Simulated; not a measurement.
# Run report: C2H6FS (charge −1), single-point calculation

- system: C2H6FS, charge −1, SMILES [F-].CSC
- method: RKS wB97M-V/def2-TZVPPD

The geometry: rigid move from PBE0-D4/def2-TZVPD.

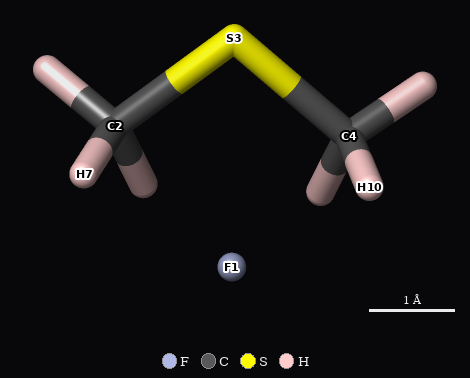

**Figure 1.** The input geometry (stick view, seen at a tilt; atoms are numbered from 1 in the order of the input).

### Input file
```yaml
crystal:
  periodic: [false, false, false]
  atoms:
    - {symbol: F, position_ang: [0.558695, 1.190108, -1.838673]}
    - {symbol: C, position_ang: [0.870700, 0.622544, 0.894286]}
    - {symbol: S, position_ang: [0.099944, -1.011809, 0.858666]}
    - {symbol: C, position_ang: [-0.955506, -0.822730, -0.596227]}
    - {symbol: H, position_ang: [0.936058, 0.984823, -0.156812]}
    - {symbol: H, position_ang: [1.864438, 0.512332, 1.335336]}
    - {symbol: H, position_ang: [0.286525, 1.318651, 1.503070]}
    - {symbol: H, position_ang: [-0.448829, -0.111274, -1.287205]}
    - {symbol: H, position_ang: [-1.066748, -1.807399, -1.056921]}
    - {symbol: H, position_ang: [-1.944111, -0.446630, -0.317564]}
basis:
  gaussian: {orbitals: "def2-TZVPPD.json"}
total_charge: -1
hamiltonian: {xc: {name: wB97M-V}}
```

Launched with:
```bash
dft run in.yaml --threads 4 --pin off --events-out ev --progress --plain --max-ram 9574MiB
```

### Log
```
Functional definition: wB97M-V
  name "wB97M-V"
  cite "Mardirossian & Head-Gordon, J. Chem. Phys. 144, 214110 (2016) doi:10.1063/1.4952647"
  cite "Becke, J. Chem. Phys. 107, 8554 (1997) doi:10.1063/1.475007"
  cite "Vydrov & Van Voorhis, J. Chem. Phys. 133, 244103 (2010) doi:10.1063/1.3521275"
  # Of w^i u^j: cxij and so on, Table III.
  parameter omega = 0.3/bohr
  parameter cx = 0.15
  parameter cx01 = 1.007
  parameter cx10 = 0.259
  parameter css00 = 0.443
  parameter css04 = -1.437
  parameter css10 = -4.535
  parameter css20 = -3.390
  parameter css43 = 4.278
  parameter cos00 = 1.000
  parameter cos10 = 1.358
  parameter cos20 = 2.924
  parameter cos21 = -8.812
  parameter cos60 = -1.390
  parameter cos61 = 9.142
  parameter b = 6.0
  parameter c = 0.01
  gx(w, u) = 1 - cx + cx01*u + cx10*w
  gss(w, u) = css00 + css04*u^4 + css10*w + css20*w^2 + css43*w^4*u^3
  gos(w, u) = cos00 + cos10*w + (cos20 + cos21*u)*w^2 + (cos60 + cos61*u)*w^6
  exchange = spin_sum(e_x_unif_sr(omega)*gx(b97_w, b97_u_x)) + cx*exact_x_sr(omega) + exact_x_lr(omega)
  correlation = spin_sum(e_c_pw_mod_same_spin*gss(b97_w, b97_u_same))
      + integral(e_c_pw_mod_opposite_spin*gos(b97_w_opposite, b97_u_opposite)) + vv10(b, c)
1217 factors; their error is unknown
359 factors; integrals over basis functions are off by at most 3.6e-5 eV
mean field evaluation 1: about -15722.9297 eV, gradient 2.9e1 eV
mean field evaluation 2: about -15723.5594 eV, gradient 2.9e1 eV
mean field evaluation 4: about -15724.8502 eV, gradient 2.1e0 eV
mean field evaluation 8: about -15724.8655 eV, gradient 1.0e-1 eV
mean field evaluation 16: about -15724.8605 eV, gradient 1.3e-4 eV
mean field -15724.86046771 eV, -577.8779634953 hartree, gradient 5.5e-5 eV, S^2 0.000000; 0 other end points of the search recorded, 0 dependent functions left out
reference -15724.86054095 eV, -577.8779661866 hartree; 22, 22 occupied and 245, 245 virtual orbitals, 1217 factors
Total energy: -15724.86054095 eV, -577.8779661866 hartree
```

### Summary

- outcome: converged
- total energy: −15724.8605 eV
- SCF solution under orbital rotations: stable
- hardware: 4 threads of Arm Neoverse V1, 23 GiB of memory available, shared host
- wall time: 9 s (CPU time 34 s)
- peak memory: 0.71 GiB
